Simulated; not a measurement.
# Structure of CaCd₂P₂

CaCd₂P₂, trigonal, space group P3̄m1 (No. 164); a = 4.312 Å and c = 7.063 Å. This is the relaxed structure, by PBE.

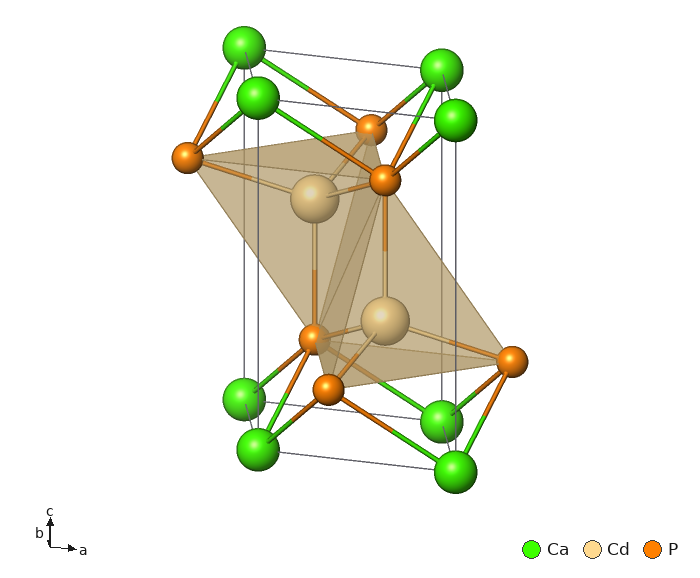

The Cd atoms sit inside the shaded polyhedra. The frame is the conventional cell. Atoms beyond the cell are drawn where they complete the neighbours of those inside.

Around each Ca lie six P, at the corners of an octahedron, 3.01 Å away. Around each Cd lie four P, at the corners of a distorted tetrahedron, three at 2.63 Å and one at 2.82 Å. The CaP₆ octahedra share edges with one another. The CdP₄ tetrahedra share edges and corners with one another. Each P is bound to three Ca and four Cd. The bonds link all atoms into one three-dimensional net.

The conventional cell holds 1 formula unit in 113.7 Å³, which makes a density of 4.77 g/cm³. The run says nothing on whether this crystal structure is the stable one.

The run (cell relaxation, PBE, CaCd2P2, 5 atoms, k-mesh 7×7×4, cutoff 420 eV) took 7 s on 1 thread of AMD EPYC 9R45 (Zen 5), shared host.
